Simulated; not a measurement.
# SiC: vibrational heat capacity

Moissanite 3C (SiC, space group F4̄3m, No. 216), a = 4.329 Å. The phonons behind the curve were computed with LDA by density-functional perturbation theory on 4 × 4 × 4 wavevectors (a plane-wave cutoff of 420 eV and 12 × 12 × 12 k-points), at the computed lattice constants.

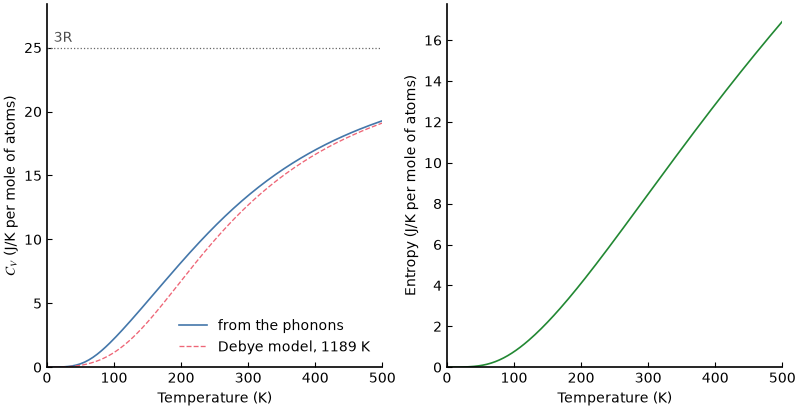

At 300 K the heat capacity is 13.4 J/K per mole of atoms, 54 % of the classical 3R = 24.9. Half of 3R is reached at 279 K. The highest phonon frequency is 973 cm⁻¹, which corresponds to 1400 K: far below that temperature the stiffest modes are hardly excited. The dashed line is a Debye model with 1189 K, taken from the second moment of the spectrum. It departs most near 156 K, where it is 1.6 J/K lower than the sum over the computed modes. The vibrational entropy at 300 K is 8.5 J/K per mole of atoms. The calculation is harmonic and at constant volume, so a measured heat capacity at constant pressure lies somewhat higher at high temperature.

Run time: 48 s on 4 threads of Arm Neoverse V2, shared host (DFPT phonons, LDA, SiC, 2 atoms, k-mesh 12×12×12, cutoff 420 eV, q-mesh 4×4×4).
